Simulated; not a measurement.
# C₃H₅F₃: single points with varied inputs

Aim: run C₃H₅F₃ under a spread of inputs, and see what each costs and gives.

Method: the settings change from run to run; program: unnamed code, Gaussian basis.

## (1) The geometry

The geometry comes from an earlier relaxation with PBE0-D4 in a triple-zeta def2 set; it is a stationary point, not always the lowest conformer.

SMILES `CC(F)(F)CF`, 11 atoms, charge 0, spin multiplicity 1.

Atoms are counted from 1 here; the program's logs count them from 0.

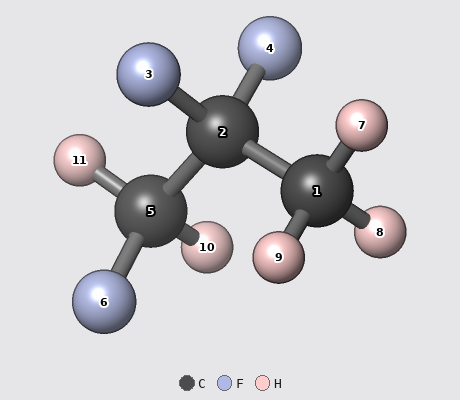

The geometry (carbon dark grey, fluorine light blue, hydrogen pink); atoms are numbered from 1 in the order of the file.

Geometry (Å):

```
C    -1.10990   -0.36780   -0.56583
C    -0.04207   -0.27980    0.48383
F    -0.57893    0.20836    1.63659
F     0.43401   -1.52703    0.77768
C     1.17071    0.55472    0.12049
F     0.77990    1.81604   -0.25511
H    -1.92775   -0.98169   -0.18860
H    -0.70712   -0.82038   -1.47229
H    -1.48093    0.63002   -0.79737
H     1.70149    0.08387   -0.71076
H     1.82578    0.62678    0.99198
```

## (2) B2GP-PLYP/aug-pcseg-2

Options: relativity set to none.

in.yaml

```yaml
crystal:
  periodic: [false, false, false]
  atoms:
    - {symbol: C, position_ang: [-1.109897, -0.367800, -0.565829]}
    - {symbol: C, position_ang: [-0.042070, -0.279795, 0.483825]}
    - {symbol: F, position_ang: [-0.578929, 0.208362, 1.636588]}
    - {symbol: F, position_ang: [0.434014, -1.527030, 0.777681]}
    - {symbol: C, position_ang: [1.170708, 0.554718, 0.120486]}
    - {symbol: F, position_ang: [0.779902, 1.816037, -0.255106]}
    - {symbol: H, position_ang: [-1.927745, -0.981686, -0.188602]}
    - {symbol: H, position_ang: [-0.707122, -0.820381, -1.472291]}
    - {symbol: H, position_ang: [-1.480929, 0.630025, -0.797374]}
    - {symbol: H, position_ang: [1.701491, 0.083871, -0.710760]}
    - {symbol: H, position_ang: [1.825778, 0.626778, 0.991982]}
basis:
  gaussian: {orbitals: aug-pcseg-2}
hamiltonian: {xc: {name: B2GP-PLYP}, pseudopotentials: {relativity: none}}
output: {forces: true}
```

Command:

```sh
> dft run in.yaml --threads 4 --pin off --events-out ev --progress --plain --max-ram 10444MiB
```

Output, shortened:

```text
Functional definition: B2GP-PLYP
  name "B2GP-PLYP"
  cite "Karton, Tarnopolsky, Lamère, Schatz & Martin, J. Phys. Chem. A 112, 12868 (2008) doi:10.1021/jp801805p"
  cite "Becke, Phys. Rev. A 38, 3098 (1988) doi:10.1103/PhysRevA.38.3098"
  cite "Lee, Yang & Parr, Phys. Rev. B 37, 785 (1988) doi:10.1103/PhysRevB.37.785"
[...]
2447 factors; integrals over basis functions are off by at most 1.0e-3 eV
[...]
mean field -11324.96386376 eV, -416.1847456569 hartree, gradient 7.7e-6 eV, S^2 0.000000; 0 other end points of the search recorded, 0 dependent functions left out
6 core orbitals not correlated: weight in the atoms' cores, before any rotation towards them, 1.000 or more for the frozen orbitals, at most 0.000 for the correlated occupied ones
reference -11324.96400135 eV, -416.1847507133 hartree; 19, 19 occupied and 366, 366 virtual orbitals, 2447 factors
second order -38.30767112 eV of doubles, -0.00000000 eV of singles
[...]
Total energy: -11338.75476295 eV, -416.6915518545 hartree
Atom 0 at    -1.109897    -0.367800    -0.565829 Å, force    -0.149539    -0.017049    -0.133214 eV/Å
Atom 1 at    -0.042070    -0.279795     0.483825 Å, force     0.011787     0.123358    -0.180114 eV/Å
Atom 2 at    -0.578929     0.208362     1.636588 Å, force    -0.050031     0.055186     0.115766 eV/Å
Atom 3 at     0.434014    -1.527030     0.777681 Å, force     0.048269    -0.129382     0.030481 eV/Å
Atom 4 at     1.170708     0.554718     0.120486 Å, force     0.311568    -0.310916     0.093536 eV/Å
Atom 5 at     0.779902     1.816037    -0.255106 Å, force    -0.070687     0.172567    -0.049244 eV/Å
Atom 6 at    -1.927745    -0.981686    -0.188602 Å, force     0.136510     0.098244    -0.060033 eV/Å
Atom 7 at    -0.707122    -0.820381    -1.472291 Å, force    -0.058890     0.072825     0.152313 eV/Å
Atom 8 at    -1.480929     0.630025    -0.797374 Å, force     0.065391    -0.167008     0.046933 eV/Å
Atom 9 at     1.701491     0.083871    -0.710760 Å, force    -0.113436     0.106761     0.162354 eV/Å
Atom 10 at     1.825778     0.626778     0.991982 Å, force    -0.130943    -0.004585    -0.178777 eV/Å
Dipole moment:     0.066074    -0.119309    -0.334564 e Å
```

It took 40 s on 4 threads of Arm Neoverse V2, shared host; peak memory 2.3 GiB.

Largest force 0.450 eV/Å, dipole 1.74 D.

## (3) B97/def2-TZVPD

Set apart from the defaults: unrestricted orbitals, high accuracy.

in.yaml: that of step 2 with these lines changed.

```diff
@@ -15,4 +15,5 @@
 basis:
-  gaussian: {orbitals: aug-pcseg-2}
-hamiltonian: {xc: {name: B2GP-PLYP}, pseudopotentials: {relativity: none}}
-output: {forces: true}
+  gaussian: {orbitals: def2-TZVPD}
+magnetization: {spin_polarized: true, initial_magnetization: 0}
+hamiltonian: {xc: {name: B97}}
+accuracy: high
```

Launched as before.

Output, shortened:

```text
Functional definition: B97
  name "B97"
  cite "Becke, J. Chem. Phys. 107, 8554 (1997) doi:10.1063/1.475007"
[...]
      + integral(e_c_pw_opposite_spin*poly(b97_u_opposite, cos0, cos1, cos2))
4556 factors; integrals over basis functions are off by at most 4.0e-9 eV
[...]
mean field -11344.48997542 eV, -416.9023170253 hartree, gradient 2.5e-8 eV, S^2 0.000000; 0 other end points of the search recorded, 0 dependent functions left out
reference -11344.48997863 eV, -416.9023171431 hartree; 25, 25 occupied and 251, 251 virtual orbitals, 4556 factors
Total energy: -11344.48997863 eV, -416.9023171431 hartree
```

Wall time 42 s (4 threads of Arm Neoverse V2, shared host); peak memory 3.2 GiB.

⟨S²⟩ 0.000.

## (4) r2SCANh/STO-3G

This run has D4 dispersion.

in.yaml: that of step 3 with these lines changed.

```diff
@@ -15,5 +15,3 @@
 basis:
-  gaussian: {orbitals: def2-TZVPD}
-magnetization: {spin_polarized: true, initial_magnetization: 0}
-hamiltonian: {xc: {name: B97}}
-accuracy: high
+  gaussian: {orbitals: STO-3G}
+hamiltonian: {xc: {name: r2SCANh}, dispersion: d4}
```

The command is unchanged.

Output, shortened:

```text
Functional definition: r2SCANh
  name "r2SCANh"
  cite "Bursch, Neugebauer, Ehlert & Grimme, J. Chem. Phys. 156, 134105 (2022) doi:10.1063/5.0086040"
  cite "Furness, Kaplan, Ning, Perdew & Sun, J. Phys. Chem. Lett. 11, 8208 (2020) doi:10.1021/acs.jpclett.0c02405"
  cite "Furness, Kaplan, Ning, Perdew & Sun, J. Phys. Chem. Lett. 11, 9248 (2020) doi:10.1021/acs.jpclett.0c03077"
  parent r2scan
[...]
511 factors; integrals over basis functions are off by at most 3.4e-5 eV
[...]
mean field -11181.90361933 eV, -410.9273786439 hartree, gradient 2.9e-5 eV, S^2 0.000000; 0 other end points of the search recorded, 0 dependent functions left out
reference -11181.90362375 eV, -410.9273788062 hartree; 25, 25 occupied and 10, 10 virtual orbitals, 511 factors
Total energy: -11181.95024274 eV, -410.9290920227 hartree
```

Run time: 0.75 s. Hardware: 4 threads of Arm Neoverse V2, shared host; peak memory 0.52 GiB.

## (5) wB97/def2-TZVP

This run has multiplicity 3.

in.yaml: that of step 4 with these lines changed.

```diff
@@ -15,3 +15,5 @@
 basis:
-  gaussian: {orbitals: STO-3G}
-hamiltonian: {xc: {name: r2SCANh}, dispersion: d4}
+  gaussian: {orbitals: def2-TZVP}
+magnetization: {spin_polarized: true, initial_magnetization: 2}
+hamiltonian: {xc: {name: wB97}}
+output: {forces: true}
```

Launched as before.

Output, shortened:

```text
Functional definition: wB97
  name "wB97"
  cite "Chai & Head-Gordon, J. Chem. Phys. 128, 084106 (2008) doi:10.1063/1.2834918"
  cite "Becke, J. Chem. Phys. 107, 8554 (1997) doi:10.1063/1.475007"
[...]
  # The coefficients of nought are those of the uniform gas.
[...]
      + integral(e_c_pw_opposite_spin*poly(b97_u_opposite, 1, cos1, cos2, cos3, cos4))
1228 factors; their error is unknown
375 factors; integrals over basis functions are off by at most 1.3e-5 eV
[...]
mean field -11337.24488823 eV, -416.6360649819 hartree, gradient 5.2e-6 eV, S^2 2.005520; 6 other end points of the search recorded, 0 dependent functions left out
[...]
reference -11337.24488360 eV, -416.6360648117 hartree; 26, 24 occupied and 190, 192 virtual orbitals, 1228 factors
Total energy: -11337.24488360 eV, -416.6360648117 hartree
Atom 0 at    -1.109897    -0.367800    -0.565829 Å, force    -0.058118     0.274164    -1.216133 eV/Å
Atom 1 at    -0.042070    -0.279795     0.483825 Å, force    -1.719713     1.544972     0.479123 eV/Å
Atom 2 at    -0.578929     0.208362     1.636588 Å, force     0.174308    -0.500935     0.596294 eV/Å
Atom 3 at     0.434014    -1.527030     0.777681 Å, force     0.304681    -2.601201     1.278041 eV/Å
Atom 4 at     1.170708     0.554718     0.120486 Å, force     3.754049    -3.710681     0.517804 eV/Å
Atom 5 at     0.779902     1.816037    -0.255106 Å, force    -1.362445     5.021026    -1.564329 eV/Å
Atom 6 at    -1.927745    -0.981686    -0.188602 Å, force     0.002020    -0.195089     0.221334 eV/Å
Atom 7 at    -0.707122    -0.820381    -1.472291 Å, force     0.059393    -0.009181    -0.101086 eV/Å
Atom 8 at    -1.480929     0.630025    -0.797374 Å, force    -0.041593    -0.038659     0.018565 eV/Å
Atom 9 at     1.701491     0.083871    -0.710760 Å, force    -0.505325     0.121434    -0.818226 eV/Å
Atom 10 at     1.825778     0.626778     0.991982 Å, force    -0.607257     0.094150     0.588611 eV/Å
Dipole moment:    -0.184909    -0.229997    -0.202163 e Å
```

Run time: 31 s. Hardware: 4 threads of Arm Neoverse V2, shared host; peak memory 0.85 GiB.

Largest force 5.433 eV/Å, dipole 1.72 D, ⟨S²⟩ 2.006.

## (6) r2SCANh/def2-SVPD

This run has coordinates scaled by 1.12, D3(BJ) with three-body dispersion.

in.yaml

```yaml
crystal:
  periodic: [false, false, false]
  atoms:
    - {symbol: C, position_ang: [-1.243084, -0.411936, -0.633728]}
    - {symbol: C, position_ang: [-0.047119, -0.313370, 0.541883]}
    - {symbol: F, position_ang: [-0.648400, 0.233365, 1.832978]}
    - {symbol: F, position_ang: [0.486095, -1.710273, 0.871003]}
    - {symbol: C, position_ang: [1.311193, 0.621285, 0.134945]}
    - {symbol: F, position_ang: [0.873490, 2.033961, -0.285719]}
    - {symbol: H, position_ang: [-2.159075, -1.099488, -0.211234]}
    - {symbol: H, position_ang: [-0.791976, -0.918827, -1.648966]}
    - {symbol: H, position_ang: [-1.658641, 0.705628, -0.893059]}
    - {symbol: H, position_ang: [1.905670, 0.093935, -0.796051]}
    - {symbol: H, position_ang: [2.044872, 0.701991, 1.111020]}
basis:
  gaussian: {orbitals: def2-SVPD}
hamiltonian: {xc: {name: r2SCANh}, dispersion: d3bjatm}
output: {forces: true}
```

Same command.

Output, shortened:

```text
Functional definition: r2SCANh
  name "r2SCANh"
  cite "Bursch, Neugebauer, Ehlert & Grimme, J. Chem. Phys. 156, 134105 (2022) doi:10.1063/5.0086040"
  cite "Furness, Kaplan, Ning, Perdew & Sun, J. Phys. Chem. Lett. 11, 8208 (2020) doi:10.1021/acs.jpclett.0c02405"
  cite "Furness, Kaplan, Ning, Perdew & Sun, J. Phys. Chem. Lett. 11, 9248 (2020) doi:10.1021/acs.jpclett.0c03077"
  parent r2scan
[...]
1382 factors; their error is unknown
[...]
mean field -11326.34891487 eV, -416.2356453465 hartree, gradient 6.4e-5 eV, S^2 0.000000; 0 other end points of the search recorded, 0 dependent functions left out
[...]
reference -11326.34892904 eV, -416.2356458672 hartree; 25, 25 occupied and 144, 144 virtual orbitals, 1382 factors
Total energy: -11326.39688403 eV, -416.2374081804 hartree
Atom 0 at    -1.243084    -0.411936    -0.633728 Å, force     0.128085    -0.136034     0.481545 eV/Å
Atom 1 at    -0.047119    -0.313370     0.541883 Å, force    -0.275661     0.047833     0.343462 eV/Å
Atom 2 at    -0.648400     0.233365     1.832978 Å, force     1.825229    -1.707888    -3.696095 eV/Å
Atom 3 at     0.486095    -1.710273     0.871003 Å, force    -1.459710     4.025000    -0.847188 eV/Å
Atom 4 at     1.311193     0.621285     0.134945 Å, force    -0.120334    -0.114982     0.352071 eV/Å
Atom 5 at     0.873490     2.033961    -0.285719 Å, force     1.006845    -3.896904     1.127913 eV/Å
Atom 6 at    -2.159075    -1.099488    -0.211234 Å, force     2.401735     1.735447    -0.974545 eV/Å
Atom 7 at    -0.791976    -0.918827    -1.648966 Å, force    -0.970475     1.261281     2.659216 eV/Å
Atom 8 at    -1.658641     0.705628    -0.893059 Å, force     1.199628    -2.755513     0.799853 eV/Å
Atom 9 at     1.905670     0.093935    -0.796051 Å, force    -1.709343     1.504610     2.252550 eV/Å
Atom 10 at     2.044872     0.701991     1.111020 Å, force    -2.026000     0.037149    -2.498781 eV/Å
Dipole moment:     0.080201    -0.158115    -0.451530 e Å
```

Run time: 3.2 s. Hardware: 4 threads of Arm Neoverse V2, shared host; peak memory 0.52 GiB.

Largest force 4.462 eV/Å, dipole 2.33 D.

(Part 1 of 2 ends here.)
